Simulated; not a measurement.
**Single-point calculation, with input and output: AlNi**

AlNi (12 atoms in the cell), computed with DFT, PBE, plane waves, norm-conserving potentials, no spin polarisation.

The structure derives from an entry of the Crystallography Open Database.

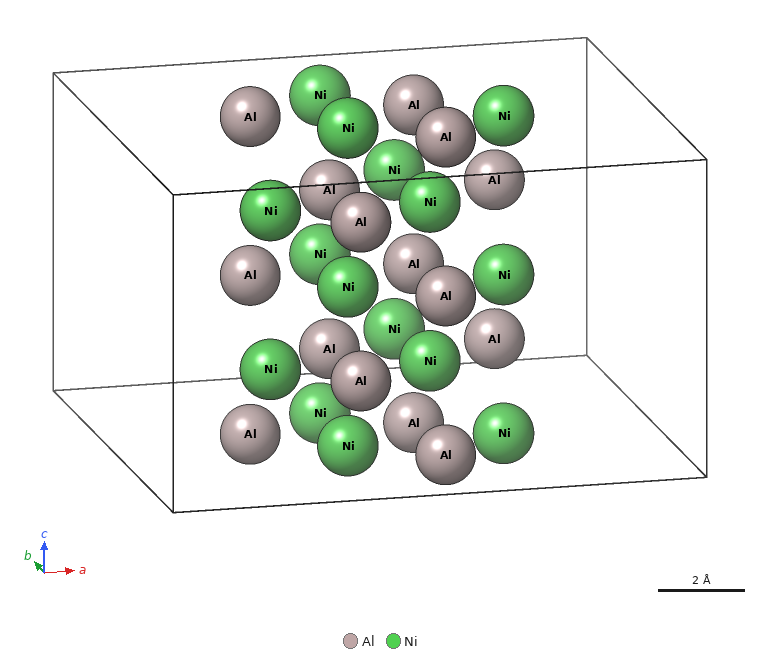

The structure as given in the input (spheres-only view of the 2 repeat of the cell, with the vacuum cut short, seen slightly off an axis).

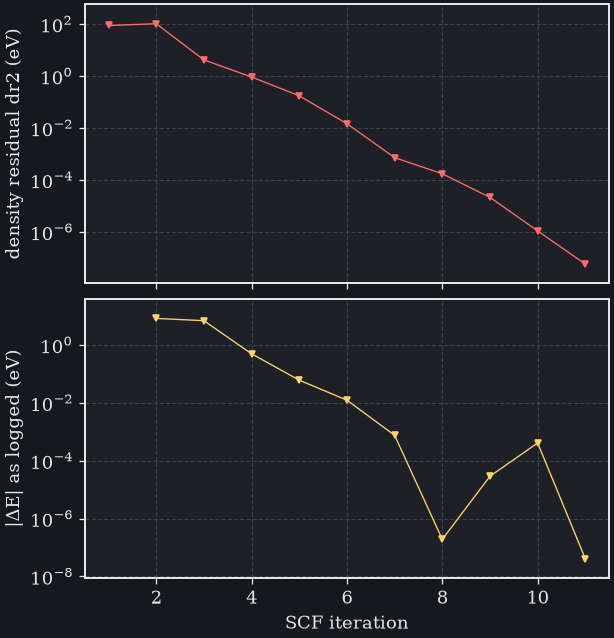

Convergence of the self-consistent field: density residual dr2 and size of the energy change against the SCF iteration. The residual falls almost steadily, with no more than small rises.

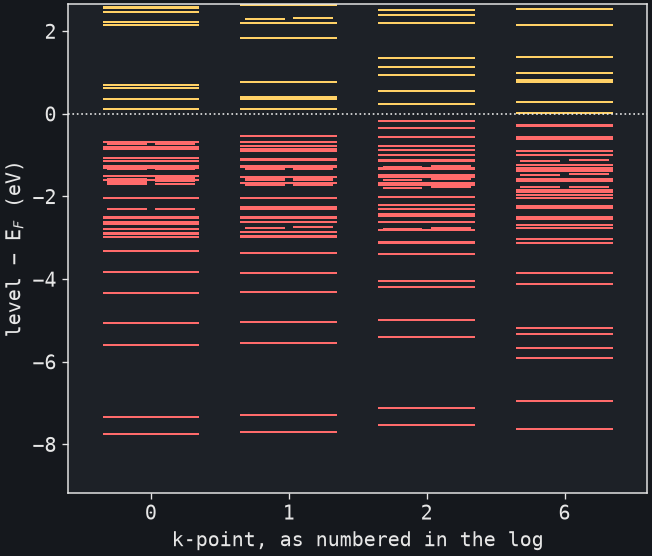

Kohn–Sham levels near the Fermi level (dotted) at the few k-points that the log prints; levels within 0.02 eV of each other stand side by side. The system is metallic on the full mesh.

These pictures come from the run below.

### The input
```yaml
crystal:
  lattice:
    - [15.1, 0.0, 0.0]
    - [0.0, 13.6, 0.0]
    - [0.0, 0.0, 3.8557338972]
  atoms:
    - { symbol: Al, position: [0.3043570796, 0.553600233, 0.0] }
    - { symbol: Al, position: [0.5674193454, 0.559233495, 0.0] }
    - { symbol: Al, position: [0.5679198041, 0.3378594847, 0.0] }
    - { symbol: Al, position: [0.4325806546, 0.559233495, 0.5] }
    - { symbol: Al, position: [0.4320801959, 0.3378594847, 0.5] }
    - { symbol: Al, position: [0.6956429204, 0.553600233, 0.5] }
    - { symbol: Ni, position: [0.4405150511, 0.6596322251, 0.0] }
    - { symbol: Ni, position: [0.4342530352, 0.4383420866, 0.0] }
    - { symbol: Ni, position: [0.3132678568, 0.4513324756, 0.5] }
    - { symbol: Ni, position: [0.6867321432, 0.4513324756, 0.0] }
    - { symbol: Ni, position: [0.5594849489, 0.6596322251, 0.5] }
    - { symbol: Ni, position: [0.5657469648, 0.4383420866, 0.5] }
kpoints:
  mp_grid: { grid: [1, 1, 13] }
hamiltonian:
  xc: pbe
  pseudopotentials: { kind: nc, accuracy: standard }
scf:
  occupations: { method: gaussian, width: 0.05 }
output:
  forces: true
  eigenvalues: true
  stress: true
```

Run as:
```bash
dft run input.yaml --threads 4 --pin off --max-ram 9216MiB --backend cpu --events-out ev --progress --plain --runs-dir out
```

### The program's output
```
Engine: dft, x86_64-unknown-linux-gnu
Pseudopotentials: kind: nc
Pseudopotential: Al, nc, valence charge 3, recommended cutoff 544.227725 eV (normal), Al.nc.paw (PseudoDojo's, or run here from an input of PseudoDojo's; its table is named by hamiltonian.pseudopotentials.accuracy)
Pseudopotential: Ni, nc, valence charge 18, recommended cutoff 1333.357926 eV (normal), Ni.nc.paw (PseudoDojo's, or run here from an input of PseudoDojo's; its table is named by hamiltonian.pseudopotentials.accuracy)
Functional definition: PBE
  parameter kappa = 0.804
  parameter beta = 0.06672455060314922
  exchange = pbe_x(kappa = kappa, mu = beta*pi^2/3)
  correlation = pbe_c(beta = beta)
Crystal: 12 atoms, lattice volume = 791.814 Å³
Basis set: ecut = 1333.357926 eV, 87687 PW (Γ), exchange–correlation on 360×324×96 points (8 copies of the dense FFT grid, shifted against one another)
Bands: 76, of which v1, the nominal top of the filled ones, is band 63 counted from 1 (62 counted from 0)
Symmetry: 4 space group operations
Space group: Pma2 (ITA 28), of the structure as read, at distance tolerance 9.3e-5 Å
k-points: 7 of 13
Non-local potential: Al, projectors of the file, l = 0: 2, l = 1: 2, l = 2: 2
Non-local potential: Ni, projectors of the file, l = 0: 2, l = 1: 2, l = 2: 2
Initial density: superposition of atomic densities (neutral atoms: chi_scale 0, normalization atom)
Initial wavefunctions: pseudopotential atomic-orbital guess
Functional: x = pbe(κ = 0.804, μ = 0.2195149727645171), c = pbe(β = 0.06672455060314922)
SCF iter   1: F=—  HF=-27785.082023 eV  |F-HF|=—  |Δ(HF+E_count)|=         —  Δρ=7.69e-2  dr2=8.91e1  ethr=3.10e-3  ⟨swp⟩=9.9  Hψ=2664  notcnv=0  defer=3
preconditioner: auto → LDOS  [metal: Δε(μ)=0.029 eV  Ē_g=6.598 eV  σ=0.050 eV  W_gap=0.32  n_scr=106 (ndim 8)  ℏωp=11.7 eV  f_vac=0.662  D(μ)=7.04/eV (n_scr^D=26)  β→1.0]
SCF iter   2: F=—  HF=-27776.751893 eV  |F-HF|=—  |Δ(HF+E_count)|=    8.33e0  Δρ=1.14e-1  dr2=1.04e2  ethr=3.10e-3  ⟨swp⟩=5.0  Hψ=1488  notcnv=0  defer=43
SCF iter   3: F=—  HF=-27769.816581 eV  |F-HF|=—  |Δ(HF+E_count)|=    6.94e0  Δρ=1.64e-2  dr2=4.21e0  ethr=3.10e-3  ⟨swp⟩=5.0  Hψ=1423  notcnv=0  defer=23
SCF iter   4: F=—  HF=-27769.319800 eV  |F-HF|=—  |Δ(HF+E_count)|=   4.97e-1  Δρ=9.86e-3  dr2=9.23e-1  ethr=3.10e-3  ⟨swp⟩=3.6  Hψ=871  notcnv=0  defer=19
automatic band count: iteration 4 solves 74 bands in place of 76: the levels show a gap, and the empty bands left out lie too high to hold charge; the band table lists the bands solved (type scf.n_extra_bands for more)
SCF iter   5: F=—  HF=-27769.258704 eV  |F-HF|=—  |Δ(HF+E_count)|=   6.11e-2  Δρ=4.21e-3  dr2=1.75e-1  ethr=7.32e-4  ⟨swp⟩=2.0  Hψ=564  notcnv=0  defer=12
automatic band count: iteration 5 solves 73 bands in place of 74: the levels show a gap, and the empty bands left out lie too high to hold charge; the band table lists the bands solved (type scf.n_extra_bands for more)
SCF iter   6: F=—  HF=-27769.246315 eV  |F-HF|=—  |Δ(HF+E_count)|=   1.24e-2  Δρ=1.17e-3  dr2=1.47e-2  ethr=1.39e-4  ⟨swp⟩=2.6  Hψ=678  notcnv=0  defer=12
SCF iter   7: F=—  HF=-27769.245555 eV  |F-HF|=—  |Δ(HF+E_count)|=   7.60e-4  Δρ=2.67e-4  dr2=7.26e-4  ethr=1.17e-5  ⟨swp⟩=2.0  Hψ=791  notcnv=0  defer=12
SCF iter   8: F=—  HF=-27769.245555 eV  |F-HF|=—  |Δ(HF+E_count)|=   1.92e-7  Δρ=1.58e-4  dr2=1.74e-4  ethr=5.76e-7  ⟨swp⟩=2.1  Hψ=787  notcnv=0  defer=12
SCF iter   9: F=—  HF=-27769.245584 eV  |F-HF|=—  |Δ(HF+E_count)|=   2.92e-5  Δρ=4.62e-5  dr2=2.15e-5  ethr=1.38e-7  ⟨swp⟩=2.0  Hψ=746  notcnv=0  defer=12
SCF iter  10: F=—  HF=-27769.245997 eV  |F-HF|=—  |Δ(HF+E_count)|=   4.13e-4  Δρ=9.52e-6  dr2=1.10e-6  ethr=1.71e-8  ⟨swp⟩=2.1  Hψ=746  notcnv=0  defer=12
SCF iter  11: F=-27769.245997 eV  HF=-27769.245997 eV  |F-HF|=3.05e-8  |Δ(HF+E_count)|=   4.10e-8  Δρ=2.80e-6  dr2=5.79e-8  ethr=7.94e-11  ⟨swp⟩=15.9  Hψ=3123  notcnv=0
SCF 1 converged in 11 iterations: F = -27769.245997 eV  dr2 = 5.79e-8
SCF converged after 11 iterations
Free energy (F): -27769.245997 eV
Harris-Foulkes:  -27769.245997 eV  (|F-HF|=3.05e-8)
Internal energy: -27769.239106 eV  (E = F + TS)
E sigma→0 (E₀):  -27769.242551 eV
Entropy (-TS):   -0.006891 eV (-0.574 meV/atom)
Fermi energy:    -0.749871 eV
--- Per-component energies (eV) ---
  E_band       = -3808.136688
  E_kinetic    = 13056.947452
  E_local      = -88194.574686  (includes V_loc(G=0)·N_el)
  E_nonlocal   = -4267.820373
  E_hartree    = 39697.258335
  E_xc         = -3673.020761
  E_vxc        = -3797.257130  (∫ρ·V_xc dr)
  E_ewald      = 15611.970929
  E_smearing   = -0.006891  (= −TS)
  E_closure    = -0.000000  (closes the sum)
  Σ components = -27769.245997   (vs F -27769.245997, Δ=0.00e0)
--- Forces (eV/Å), atoms counted from 1 ---
  atom   1  Al     0.01248216     0.00395682     0.00000000
  atom   2  Al    -0.00208618    -0.01698817     0.00000000
  atom   3  Al    -0.00673288    -0.00328377     0.00000000
  atom   4  Al     0.00208618    -0.01698817     0.00000000
  atom   5  Al     0.00673288    -0.00328377     0.00000000
  atom   6  Al    -0.01248216     0.00395682     0.00000000
  atom   7  Ni    -0.00849008     0.01034620     0.00000000
  atom   8  Ni     0.00564273     0.01256171     0.00000000
  atom   9  Ni    -0.02163903    -0.00669977     0.00000000
  atom  10  Ni     0.02163903    -0.00669977     0.00000000
  atom  11  Ni     0.00849008     0.01034620     0.00000000
  atom  12  Ni    -0.00564273     0.01256171     0.00000000
  max |Σ_I F_I| component: 2.14e-4 eV/Å
--- Stress (GPa, compression-positive) ---
        0.008647       0.000000       0.000000
        0.000000      -0.002580       0.000000
        0.000000       0.000000       0.009954
  P = ⅓ Tr σ = 0.0053 GPa (0.053 kbar)
--- Band table (eV; the first three rows and the last of 7) ---
  k-point 0: bands = ["-104.0489", "-104.0463", "-103.6193", "-103.6193", "-103.4702", "-103.4650", "-64.4895", "-64.4735", "-64.4260", "-64.4196", "-64.4137", "-64.3996", "-64.0931", "-64.0931", "-63.9995", "-63.9995", "-63.9431", "-63.9431", "-63.8979", "-63.8895", "-63.8736", "-63.8500", "-63.8424", "-63.8262", "-10.3970", "-8.5102", "-8.0870", "-6.3344", "-5.8067", "-5.0932", "-4.5694", "-4.0815", "-3.7236", "-3.6710", "-3.6401", "-3.5288", "-3.4273", "-3.3640", "-3.2836", "-3.2389", "-3.0478", "-3.0431", "-2.7932", "-2.4527", "-2.4471", "-2.3942", "-2.3778", "-2.3575", "-2.3161", "-2.3087", "-2.2583", "-2.0943", "-2.0917", "-2.0574", "-2.0193", "-1.8846", "-1.8292", "-1.6023", "-1.5461", "-1.4884", "-1.4772", "-1.4322", "-0.6393", "-0.3965", "-0.1351", "-0.0512", "1.3895", "1.4840", "1.7064", "1.8115", "1.8428", "2.2250", "2.7490"]
  k-point 1: bands = ["-104.0488", "-104.0463", "-103.6193", "-103.6193", "-103.4701", "-103.4651", "-64.4894", "-64.4739", "-64.4259", "-64.4197", "-64.4135", "-64.3998", "-64.0931", "-64.0931", "-63.9995", "-63.9995", "-63.9431", "-63.9431", "-63.8978", "-63.8898", "-63.8734", "-63.8513", "-63.8412", "-63.8262", "-10.3381", "-8.4553", "-8.0353", "-6.2875", "-5.7817", "-5.0512", "-4.5988", "-4.1246", "-3.7359", "-3.7075", "-3.6130", "-3.5114", "-3.4984", "-3.3751", "-3.2623", "-3.2410", "-3.0473", "-3.0082", "-2.7865", "-2.4809", "-2.4720", "-2.4276", "-2.3519", "-2.3515", "-2.3163", "-2.3125", "-2.2816", "-2.0852", "-2.0820", "-2.0457", "-2.0181", "-1.8769", "-1.8440", "-1.6564", "-1.5908", "-1.5212", "-1.4295", "-1.2940", "-0.6354", "-0.3922", "-0.3387", "0.0085", "1.0950", "1.4527", "1.5518", "1.5583", "1.8851", "1.9499", "2.9297"]
  k-point 2: bands = ["-104.0487", "-104.0464", "-103.6193", "-103.6193", "-103.4699", "-103.4653", "-64.4889", "-64.4749", "-64.4254", "-64.4199", "-64.4128", "-64.4004", "-64.0931", "-64.0931", "-63.9996", "-63.9996", "-63.9431", "-63.9431", "-63.8976", "-63.8904", "-63.8728", "-63.8540", "-63.8388", "-63.8263", "-10.1623", "-8.2917", "-7.8815", "-6.1499", "-5.7297", "-4.9331", "-4.7947", "-4.1396", "-3.8669", "-3.8466", "-3.5564", "-3.5350", "-3.5203", "-3.3610", "-3.2221", "-3.1779", "-3.0472", "-2.9687", "-2.7521", "-2.5461", "-2.5263", "-2.4743", "-2.4354", "-2.3426", "-2.3324", "-2.2850", "-2.2328", "-2.0918", "-2.0657", "-2.0290", "-2.0177", "-1.8913", "-1.8571", "-1.7562", "-1.6164", "-1.5340", "-1.3168", "-1.0898", "-0.9204", "-0.5239", "-0.1966", "0.1774", "0.3800", "0.5902", "1.4411", "1.6497", "1.7686", "2.0631", "2.2416"]
  k-point 6: bands = ["-104.0477", "-104.0474", "-103.6193", "-103.6193", "-103.4679", "-103.4673", "-64.4843", "-64.4825", "-64.4224", "-64.4217", "-64.4071", "-64.4054", "-64.0931", "-64.0931", "-63.9997", "-63.9997", "-63.9430", "-63.9430", "-63.8952", "-63.8942", "-63.8672", "-63.8651", "-63.8300", "-63.8286", "-8.3686", "-7.6967", "-6.6618", "-6.4244", "-6.0776", "-5.9374", "-4.8606", "-4.5992", "-3.8785", "-3.7809", "-3.5237", "-3.4509", "-3.2938", "-3.2431", "-3.0254", "-2.9740", "-2.7889", "-2.7157", "-2.6491", "-2.6250", "-2.6069", "-2.5931", "-2.5231", "-2.5139", "-2.3792", "-2.3282", "-2.2223", "-2.2133", "-2.1387", "-2.0832", "-2.0504", "-1.9980", "-1.8806", "-1.8737", "-1.7373", "-1.6541", "-1.3581", "-1.3091", "-1.0338", "-1.0108", "-0.7343", "-0.4556", "0.0126", "0.0684", "0.2433", "0.6251", "1.3909", "1.7943", "1.9565"]
```

### Results in brief

| quantity | value |
| --- | --- |
| outcome | converged |
| electrons treated | 126 |
| free energy | −27769.2460 eV |
| Fermi energy | −0.750 eV |
| gap on the k-point mesh | none (metallic) |
| largest force (length of the vector) | 0.023 eV/Å |
| hardware | 4 threads of Intel Xeon (Granite Rapids), 192 GiB of memory available, shared host |
| wall time | 38 s (CPU time 2.5 min) |
| peak memory | 6.2 GiB |

### Remarks

Settings chosen away from the usual ones: hamiltonian.pseudopotentials set to {"kind": "nc", "accuracy": "standard"}; basis.ecutwfc removed. The run has no spin polarisation, so a magnetic state may lie lower.
